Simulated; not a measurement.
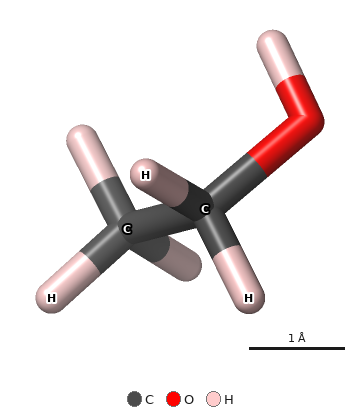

Figure 1. The input geometry (stick view, seen at a tilt).

**Single-point calculation, with input and output: C2H6O**

C2H6O, computed with RKS r2SCAN-D4/def2-TZVPPD.

The input adds 1 ghost centres (basis functions without nuclei or electrons, not drawn) at the places of a partner molecule, so the energy is that in the basis of the pair. The geometry: rigid move from PBE0-D4/def2-TZVP.

Input:
```yaml
crystal:
  periodic: [false, false, false]
  atoms:
    - {symbol: C, position_ang: [-0.449731, 1.159448, 1.386837]}
    - {symbol: C, position_ang: [-0.313233, -0.212014, 0.780203]}
    - {symbol: O, position_ang: [0.676265, -0.247174, -0.268268]}
    - {symbol: H, position_ang: [-1.222494, 1.150571, 2.158152]}
    - {symbol: H, position_ang: [-0.724823, 1.901713, 0.635290]}
    - {symbol: H, position_ang: [0.482196, 1.474470, 1.864741]}
    - {symbol: H, position_ang: [-1.249040, -0.526252, 0.311645]}
    - {symbol: H, position_ang: [-0.055344, -0.957787, 1.538045]}
    - {symbol: H, position_ang: [1.486012, 0.126812, 0.094072]}
basis:
  gaussian:
    orbitals: "def2-TZVPPD.json"
    ghost_atoms:
      - {symbol: K, position_ang: [0.523279, -1.477835, -3.246441]}
hamiltonian: {xc: r2scan, dispersion: d4}
```

Machine: 4 threads of Arm Neoverse V2, 23 GiB of memory available, shared host.

Launch command:
```bash
dft run in.yaml --threads 4 --pin off --events-out ev --progress --plain --max-ram 9574MiB
```

Log:
```
Functional definition: r2SCAN
  name "r2SCAN"
  cite "Furness, Kaplan, Ning, Perdew & Sun, J. Phys. Chem. Lett. 11, 8208 (2020) doi:10.1021/acs.jpclett.0c02405"
  cite "Furness, Kaplan, Ning, Perdew & Sun, J. Phys. Chem. Lett. 11, 9248 (2020) doi:10.1021/acs.jpclett.0c03077"
  parent r2scan
  parameter k0 = 0.174
  parameter k1 = 0.065
  parameter a1 = 4.9479
  exchange = r2scan_x(k0 = k0, k1 = k1, a1 = a1)
  correlation = r2scan_c
1144 factors; their error is unknown
mean field evaluation 1: about -4209.0369 eV, gradient 6.6e1 eV
mean field evaluation 2: about -4197.3445 eV, gradient 9.9e1 eV
mean field evaluation 4: about -4218.1206 eV, gradient 6.5e0 eV
mean field evaluation 8: about -4218.2075 eV, gradient 2.1e-1 eV
mean field evaluation 16: about -4218.1720 eV, gradient 1.4e-4 eV
mean field -4218.17197540 eV, -155.0149609163 hartree, gradient 6.2e-5 eV, S^2 0.000000; 0 other end points of the search recorded, 0 dependent functions left out
reference -4218.17198987 eV, -155.0149614479 hartree; 13, 13 occupied and 239, 239 virtual orbitals, 1144 factors
Total energy: -4218.19645070 eV, -155.0158603670 hartree
```

Summary:

```csv
quantity,value
outcome,converged
total energy,−4218.1965 eV
mean-field energy,−4218.1720 eV
dispersion energy,−0.0245 eV
SCF solution under orbital rotations,stable
wall time,3.2 s (CPU time 12 s)
peak memory,0.48 GiB
```
